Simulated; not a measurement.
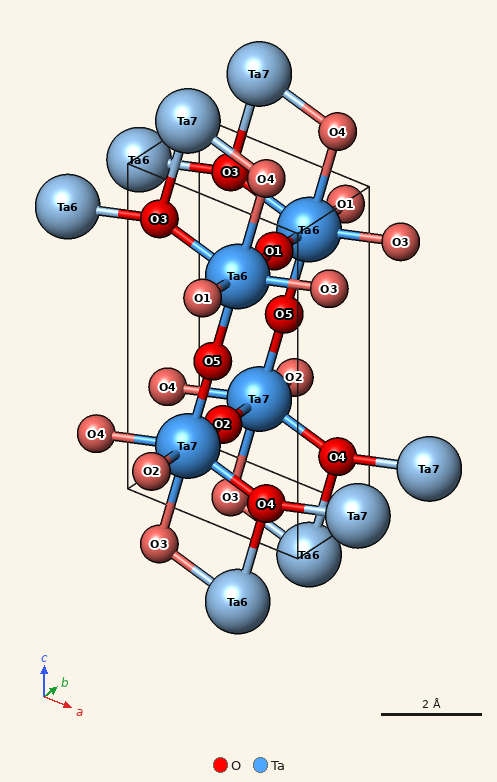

The structure as given in the input (ball-and-stick view of the cell of the calculation, seen slightly off an axis; neighbours outside the cell are drawn fainter; atoms are numbered from 1 in the order of the input). Near neighbours in the crystal (not all of them lie inside the picture): O has 2 Ta at 1.90 to 1.93 Å; O has 3 Ta at 1.98 to 2.20 Å; Ta has 6 O at 1.90 to 2.20 Å.

Run report: Ta2O5, single-point calculation

Ta2O5 (P2/m, 7 atoms in the cell), computed with DFT, PBEsol, plane waves, PAW, no spin polarisation.

The structure derives from a Materials Project entry. Figures and captions count atoms from 1; the log counts them from 0 in places.

Input file:
```yaml
crystal:
  lattice:
    - [3.8393801335, 0.0, -0.0273898257]
    - [0.0, 3.8598247138, 0.0]
    - [-1.8645344021, 0.0, 6.5173207322]
  atoms:
    - { symbol: O, position: [0.6505450482, 0.5, 0.7990690862] }
    - { symbol: O, position: [0.3494549518, 0.5, 0.2009309138] }
    - { symbol: O, position: [0.1855019294, 0.0, 0.8702948385] }
    - { symbol: O, position: [0.8144980706, 0.0, 0.1297051615] }
    - { symbol: O, position: [0.5, 0.0, 0.5] }
    - { symbol: Ta, position: [0.6463655731, 0.0, 0.7921547472] }
    - { symbol: Ta, position: [0.3536344269, 0.0, 0.2078452528] }
basis:
  ecutwfc: 420
kpoints:
  mp_grid: { grid: [8, 8, 4] }
hamiltonian:
  xc: pbesol
scf:
  occupations: { method: gaussian, width: 0.02 }
  algorithm: density_mixing
output:
  forces: true
  eigenvalues: true
  stress: true
```

Launched with:
```bash
dft run input.yaml --threads 2 --pin off --max-ram 5632MiB --backend cpu --events-out ev --progress --plain --runs-dir out
```

Output:
```
Engine: dft, x86_64-unknown-linux-gnu
Pseudopotentials: kind: paw
Pseudopotential: O, paw, valence charge 6, recommended cutoff 420 eV (normal), O.paw
Pseudopotential: Ta, paw, valence charge 13, recommended cutoff 420 eV (normal), Ta.paw
Functional definition: PBEsol
  exchange = pbesol_x
  correlation = pbesol_c
Crystal: 7 atoms, lattice volume = 96.385 Å³
Basis set: ecut = 420 eV, 1903 PW (Γ), exchange–correlation on 54×54×96 points (8 copies of the dense FFT grid, shifted against one another)
Bands: 35, of which v1, the nominal top of the filled ones, is band 28 counted from 1 (27 counted from 0)
Symmetry: 4 space group operations
Space group: P2/m (ITA 10), of the structure as read, at distance tolerance 4.6e-5 Å
k-points: 90 of 256
Non-local potential: O, projectors of the file, l = 0: 2, l = 1: 2, l = 2: 1
Non-local potential: Ta, projectors of the file, l = 0: 3, l = 1: 2, l = 2: 2, l = 3: 1
PAW form: soft (Blöchl's): semilocal exchange-correlation on the pseudo side does not see the compensation charge
PAW frozen core: O, regenerated for the run's functional, and the local potential with it (the file was generated under x = pbe(κ = 0.804, μ = 0.2195149727645171), c = pbe(β = 0.06672455060314922))
PAW frozen core: Ta, regenerated for the run's functional, and the local potential with it (the file was generated under x = pbe(κ = 0.804, μ = 0.2195149727645171), c = pbe(β = 0.06672455060314922))
PAW one-centre angular grid: O, 110 points (default); XC on 64 Gauss nodes
PAW one-centre angular grid: Ta, 590 points (default); XC on 64 Gauss nodes
Initial density: superposition of atomic densities (neutral atoms: chi_scale 0, normalization atom), corrected by the library's trained network
Initial wavefunctions: pseudopotential atomic-orbital guess
Functional: x = pbesol(κ = 0.804, μ = 0.12345679012345678), c = pbesol(β = 0.046)
SCF iter   1: F=—  HF=-22424.623269 eV  |F-HF|=—  |Δ(HF+E_count)|=         —  Δρ=1.75e-2  dr2=2.55e-1  ethr=1.77e-3  ⟨swp⟩=6.1  Hψ=13165  notcnv=0
preconditioner: auto → Resta (q_TF=auto, 2.492 Å⁻¹)  ε∞=5.5  [insulator: Δε(μ)=1.900 eV  Ē_g=11.285 eV  σ=0.020 eV  W_gap=1.00  n_scr=26 (ndim 8)  ℏωp=23.9 eV  f_vac=0.158  D(μ)=0.00/eV (n_scr^D=0)  ε∞_Penn≈5.5]
SCF iter   2: F=—  HF=-22424.567810 eV  |F-HF|=—  |Δ(HF+E_count)|=   5.55e-2  Δρ=4.68e-3  dr2=1.52e-2  ethr=4.54e-4  ⟨swp⟩=2.0  Hψ=5768  notcnv=0  defer=128
SCF iter   3: F=—  HF=-22424.564910 eV  |F-HF|=—  |Δ(HF+E_count)|=   2.90e-3  Δρ=1.42e-3  dr2=1.37e-3  ethr=2.72e-5  ⟨swp⟩=2.0  Hψ=5048  notcnv=0  defer=38
automatic band count: iteration 3 solves 34 bands in place of 35: the levels show a gap, and the empty bands left out lie too high to hold charge; the band table lists the bands solved (type scf.n_extra_bands for more)
SCF iter   4: F=—  HF=-22424.565111 eV  |F-HF|=—  |Δ(HF+E_count)|=   2.01e-4  Δρ=7.24e-4  dr2=4.42e-4  ethr=2.44e-6  ⟨swp⟩=2.1  Hψ=5301  notcnv=0  defer=38
SCF iter   5: F=—  HF=-22424.565044 eV  |F-HF|=—  |Δ(HF+E_count)|=   6.74e-5  Δρ=1.47e-4  dr2=2.12e-5  ethr=7.89e-7  ⟨swp⟩=2.0  Hψ=4755  notcnv=0  defer=38
SCF iter   6: F=—  HF=-22424.564612 eV  |F-HF|=—  |Δ(HF+E_count)|=   4.31e-4  Δρ=6.01e-5  dr2=4.42e-6  ethr=3.79e-8  ⟨swp⟩=2.4  Hψ=5157  notcnv=0  defer=38
SCF iter   7: F=—  HF=-22424.564614 eV  |F-HF|=—  |Δ(HF+E_count)|=   1.22e-6  Δρ=3.14e-5  dr2=1.31e-6  ethr=7.89e-9  ⟨swp⟩=2.0  Hψ=4588  notcnv=0  defer=38
SCF iter   8: F=—  HF=-22424.564615 eV  |F-HF|=—  |Δ(HF+E_count)|=   9.78e-7  Δρ=2.13e-5  dr2=4.28e-7  ethr=2.33e-9  ⟨swp⟩=2.0  Hψ=4688  notcnv=0  defer=38
SCF iter   9: F=-22424.564615 eV  HF=-22424.564615 eV  |F-HF|=7.18e-8  |Δ(HF+E_count)|=   2.61e-7  Δρ=4.24e-6  dr2=2.66e-8  ethr=1.79e-10  ⟨swp⟩=4.7  Hψ=12548  notcnv=0
SCF 1 converged in 9 iterations: F = -22424.564615 eV  dr2 = 2.66e-8
  greatest PAW one-centre occupation: 1.000 electrons in one spin orbital (limit 2), on the Ta atom at site 6 (counted from 0), in its partial waves of l = 0
SCF converged after 9 iterations
Free energy (F): -22424.564615 eV
Harris-Foulkes:  -22424.564615 eV  (|F-HF|=7.18e-8)
Internal energy: -22424.564615 eV  (E = F + TS)
E sigma→0 (E₀):  -22424.564615 eV
Fermi energy:    8.099908 eV
--- Per-component energies (eV) ---
  E_band       = -549.822857
  E_kinetic    = 1598.389017
  E_local      = -4421.921610  (includes V_loc(G=0)·N_el)
  E_nonlocal   = 275.852596
  E_hartree    = 1638.711177
  E_xc         = -794.083061
  E_vxc        = -869.409577  (∫ρ·V_xc dr)
  E_paw        = -17308.000008  (= ΣΔE_a)
  E_vpaw       = -410.170788  (= ΣTr[D̂ρ^β])
  E_aug_tail   = 0.012350  (compensation charges beyond the density's cutoff)
  E_ewald      = -3414.128809
  E_core_change = 0.603732  (= ΣΔE_core)
  E_smearing   = -0.000000  (= −TS)
  E_closure    = -0.000000  (closes the sum)
  Σ components = -22424.564615   (vs F -22424.564615, Δ=0.00e0)
--- Forces (eV/Å), atoms counted from 1 ---
  atom   1  O     -0.00000575     0.00000000    -0.00111891
  atom   2  O      0.00000575    -0.00000000     0.00111891
  atom   3  O     -0.00095923     0.00000000    -0.00012631
  atom   4  O      0.00095923    -0.00000000     0.00012631
  atom   5  O     -0.00000000     0.00000000     0.00000000
  atom   6  Ta    -0.00056990     0.00000000     0.00022193
  atom   7  Ta     0.00056990    -0.00000000    -0.00022193
  max |Σ_I F_I| component: 1.08e-19 eV/Å
--- Stress (GPa, compression-positive) ---
        0.003747       0.000000      -0.012541
        0.000000       0.011023       0.000000
       -0.012541       0.000000       0.005795
  P = ⅓ Tr σ = 0.0069 GPa (0.069 kbar)
--- Band table (eV; the first three rows and the last of 90) ---
  k-point 0: bands = ["-60.6492", "-60.6403", "-27.4711", "-27.2861", "-27.2217", "-27.2132", "-27.1026", "-27.0805", "-11.4125", "-10.6079", "-9.9353", "-9.8594", "-9.8385", "1.9383", "1.9554", "2.0223", "3.7078", "3.8494", "4.4449", "4.5959", "4.9077", "5.2521", "5.5108", "5.9553", "6.1126", "6.2148", "6.4235", "6.4402", "9.2191", "9.6452", "9.8287", "11.3126", "11.4084", "12.3253"]
  k-point 1: bands = ["-60.6491", "-60.6405", "-27.4402", "-27.2878", "-27.2459", "-27.2199", "-27.1010", "-27.0821", "-11.3296", "-10.6131", "-10.0363", "-9.9199", "-9.7595", "1.2386", "1.9238", "2.8770", "3.7707", "4.0896", "4.3757", "4.3909", "4.8102", "5.2955", "5.6281", "6.0210", "6.1069", "6.1139", "6.3584", "6.3639", "9.1996", "9.6679", "9.8011", "11.2460", "11.5282", "12.7865"]
  k-point 2: bands = ["-60.6489", "-60.6407", "-27.3914", "-27.2965", "-27.2894", "-27.2182", "-27.0990", "-27.0840", "-11.2322", "-10.6210", "-10.1554", "-9.9168", "-9.7378", "0.9861", "1.8385", "3.4626", "3.8514", "4.0953", "4.2905", "4.5005", "4.5309", "5.3406", "5.7990", "5.9395", "6.1184", "6.1453", "6.2459", "6.2707", "9.1818", "9.6889", "9.7786", "11.1740", "11.6425", "12.7471"]
  k-point 89: bands = ["-60.6434", "-60.6430", "-27.4549", "-27.4272", "-27.2825", "-27.2334", "-27.2107", "-27.2070", "-10.2906", "-9.9143", "-9.5974", "-8.3865", "-8.3712", "1.0653", "1.2447", "1.3634", "1.3698", "1.9207", "1.9576", "2.0653", "3.1422", "3.3205", "3.5173", "4.5097", "5.0541", "6.3773", "6.9058", "7.0180", "10.2560", "12.0659", "12.6312", "13.2377", "13.4856", "13.7873"]
```

Results in brief:

```tsv
quantity	value
outcome	converged
space group (tolerance 0.01 Å)	P2/m (10)
electrons treated	56
free energy	−22424.5646 eV
Fermi energy	8.100 eV
gap on the k-point mesh	2.16 eV
pressure	0.01 GPa
largest force (length of the vector)	0.001 eV/Å
hardware	2 threads of Intel Xeon @ 2.50GHz (Skylake/Cascade Lake), 16 GiB of memory available, shared host
wall time	8.1 s (CPU time 16 s)
peak memory	0.57 GiB
```

Remarks:

Settings chosen away from the usual ones: scf.algorithm set to density_mixing. Spin–orbit coupling is left out, which matters for Ta.
